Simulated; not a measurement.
# MnHg: exchange against strain, a fit and a prediction

One exchange coupling of MnHg was computed for several values of isotropic strain. Fit a simple law to all rows but one, and predict the row left out.

Method: PBEsol; plane-wave spin-polarised DFT, collinear, PAW, exchange couplings from one run's states; PAW set soft_1.

In doubt: couplings from runs with rigid moments are approximate, which bears on exchange couplings and what follows from them.

## Step 1: Starting point

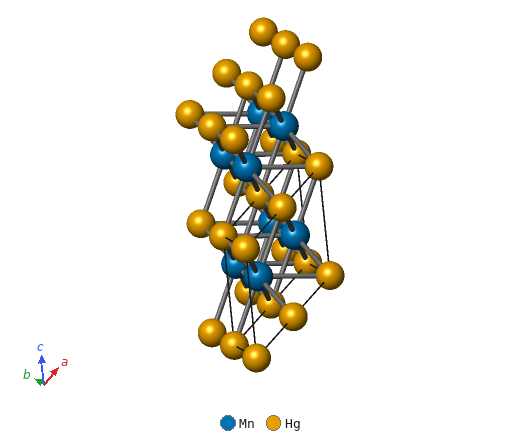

The cell as given, slightly off an axis (manganese blue, mercury orange). 1×2×2 cells are drawn. Bonds to atoms that aren't drawn are left out. Some periodic images of atoms are drawn too.

## Step 2: The reference run

File input.yaml:

```yaml
crystal:
  lattice:
    - [6.576, 0.0, 0.0]
    - [3.288, 3.288, 0.0]
    - [3.288, 0.0, 3.313]
  atoms:
    - { symbol: Mn, position: [0.75, 0.5, 0.5], spin: 3.8 }
    - { symbol: Mn, position: [0.25, 0.5, 0.5], spin: -3.8 }
    - { symbol: Hg, position: [0.0, 0.0, 0.0] }
    - { symbol: Hg, position: [0.5, 0.0, 0.0] }
magnetization:
  spin_polarized: true
kpoints:
  mp_grid: { grid: [6, 12, 12] }
  band_path:
    path:
      - [0.0, 0.0, 0.0]
      - [1.0, 0.5, 0.5]
      - [1.0, 0.5, 0.75]
      - [0.5, 0.0, 0.5]
      - [0.0, 0.0, 0.0]
      - [0.0, 0.0, 0.5]
      - [0.2537587797, 0.0, 0.6268793899]
    npoints: 11
hamiltonian:
  xc: pbesol
  pseudopotentials: { kind: paw, paw: { folder: soft_1 }, xc_functional: pbe }
scf:
  occupations: { method: fermi_dirac, width: 0.1 }
  lower_state_search: "off"
output:
  write_bands: true
  eigenstates:
    nscf_kmesh: { grid: [6, 12, 12] }
    top_band: c70
    exchange_couplings: { magnetic: [{ species: Mn }], moments: rigid }
checkpoint:
  read: ground.run
```

Command:

```sh
$ dft run input.yaml --threads 4 --pin off --max-ram 8192MiB --backend cpu --events-out ev --progress --plain --runs-dir out
```

Numbers of over 12 decimals in the logs are rounded to 6 here.

What it wrote:

```text
[...]
k-point 0 ↑: bands = [... 31 lower, 13.8183, 16.4751, 16.4751, 16.4841, 16.7946, 17.4509, 17.4530, 21.0518, ... 8 higher]
  k-point 1 ↑: bands = [... 31 lower, 13.8101, 16.0611, 16.3750, 16.3750, 17.3487, 17.3930, 17.4426, 20.2780, ... 8 higher]
  k-point 2 ↑: bands = [... 31 lower, 13.7770, 15.7342, 16.1164, 16.1164, 16.9820, 17.4143, 18.0700, 19.0596, ... 8 higher]
  k-point 99 ↓: bands = [... 31 lower, 13.8292, 14.4453, 14.4821, 16.4212, 16.9502, 17.0918, 17.5299, 17.6487, ... 8 higher]
[key lines of the parts left out:]
SCF converged after 2 iterations
Magnetization: 0.0000 μB (35.0000 up, 35.0000 down)
Free energy (F): -35076.268628 eV
Fermi energy:    16.361373 eV
```

Elapsed: 53 s, on 4 threads of Arm Neoverse V1, shared host; peak memory 1 GiB; 3.5 min of CPU time.

The state is antiferromagnetic, the couplings are taken by the formula for rigid moments, and E = −Σ J_ij e_i·e_j over ordered pairs of unit vectors. The series follows the Mn–Mn pairs at 4.65 Å that are the strongest in this run. The other runs scale the cell and the atoms with it by 1 + ε, without relaxing, and converge the same order anew.

## Step 3: The series

| strain ε (%) | J (meV) | mean-field temperature (K) | largest moment (μB) | cheapest rotation on the mesh | gap |
| --- | --- | --- | --- | --- | --- |
| -4 | 10.77 | 824 | 3.51 | negative | none |
| -2 | 9.758 | 737 | 3.69 | negative | none |
| -1 | ? | ? | ? | ? | ? |
| 0 | 8.645 | 653 | 3.84 | negative | none |
| +1 | 8.091 | 612 | 3.91 | negative | none |
| +2 | 7.542 | 573 | 3.97 | negative | none |
| +4 | 6.464 | 497 | 4.09 | negative | none |

The cheapest rotation is the lowest energy of a small turn of the moments; a negative one marks a state that is not the lowest by its couplings. Wanted: J at strain ε = -1 %.

## Step 4: The fit

J is a net of several terms, and no law is assured; as a first guess try a power of the distance, |J| ∝ d^(−n), a straight line of ln|J| against ln(1 + ε): ln|J| = a + b ln(1 + ε), with n = −b.

| x = ln(1 + ε) | y = ln\|J\| | x − x̄ | y − ȳ | fit |
| --- | --- | --- | --- | --- |
| -0.04082 | 2.377 | -0.0421 | 0.245 | 2.399 |
| -0.02020 | 2.278 | -0.0215 | 0.147 | 2.268 |
| 0 | 2.157 | -0.00132 | 0.0254 | 2.140 |
| 0.009950 | 2.091 | 0.00863 | -0.0408 | 2.077 |
| 0.01980 | 2.020 | 0.0185 | -0.111 | 2.014 |
| 0.03922 | 1.866 | 0.0379 | -0.265 | 1.891 |

With x̄ = 0.001325 and ȳ = 2.132, least squares gives b = Σ(x − x̄)(y − ȳ)/Σ(x − x̄)² = -6.347 and a = ȳ − b x̄ = 2.140. At x = -0.01005 the line gives y = 2.204, so J = 9.06 meV.

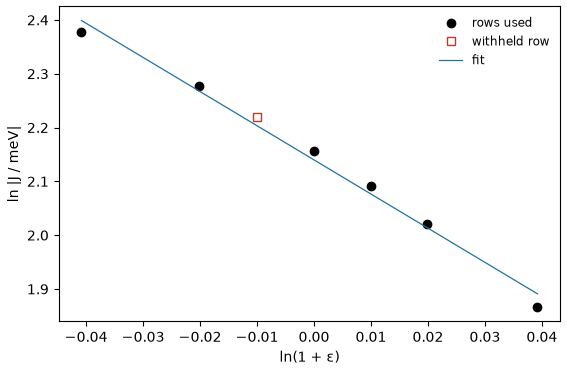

The straight-line fit, with the withheld run beside it.

## Step 5: Results

| Property | Result |
| --- | --- |
| J predicted by the fit | 9.06 meV |
| J of the withheld run | 9.20 meV |
| mean-field temperature of the withheld run | 695 K |
| largest moment of the withheld run | 3.77 μB |
| its cheapest rotation and gap | negative, none |

The fit predicts 9.06 meV, and the withheld run gave 9.20 meV: a miss of 1.6 %. The line holds the rows used within 3 % of J. The mean exponent is n = 6.3; between neighbouring rows it runs from 4.8 to 7.9. In 7 of the 7 runs the program gave no Tyablikov temperature (state not lowest). In every row the state is not the lowest by its own couplings, so another order may lie lower. Where the cheapest rotation is negative the state is not the lowest by its own couplings, or nearly so, and the mean-field temperature can be that of another order; the fit is made on J alone. At constrained moments the reference run gives 9.39 meV for these pairs.

**Limits.** Computed site moments are counted inside spheres whose size follows the cell. Couplings at rigid moments can miss size and sign. Atoms were strained with the cell and not relaxed. Temperatures are mean-field values for classical spins, which lie above the model's own transition. Against total energies, these couplings put the other orders at 54 meV («antiferro q=(0,1/2,0) +−», self-consistent 55), 54 meV («antiferro q=(0,0,1/2) +−», self-consistent 55), 15 meV («ferro +», self-consistent 101) and 168 meV («antiferro q=(1/2,1/2,0) +−», self-consistent 165) a magnetic atom above «antiferro q=(1/2,1/2,1/2) +−» (free energies at a smearing of 0.1 eV; pairs out to 11.9 Å, the last 1 Å of which moves the sums by up to 5.7 meV; q in fractions of the reciprocal vectors of the smallest cell). The cell is a database entry; whether it is the phase that this substance takes at low temperature was not checked, so the results belong to this structure alone. Left out of this account: 1 Monte Carlo run that failed a check (kept pairs that miss the full mean field or do not join the spins in all directions, a cold end out of equilibrium, or a doubtful anisotropy). The program's own search for lower states was off in the run that this rests on.

[Logs and program files are shortened in this print: banners, set-up blocks, solver, clock and traceback lines can be left out without a mark of their own.]

[Logs are printed without paths, hosts, clocks, repeated set-up lines and the standing remarks that a program may print on its own settings, such as how far it seeks lower states.]

[Hosts, paths, dates, database ids (printed as entryN), source tags and the programs' standing remarks are cut or masked in the printed files.]

[Where a cell is said to come from a database of computed structures, the database is the Materials Project.]
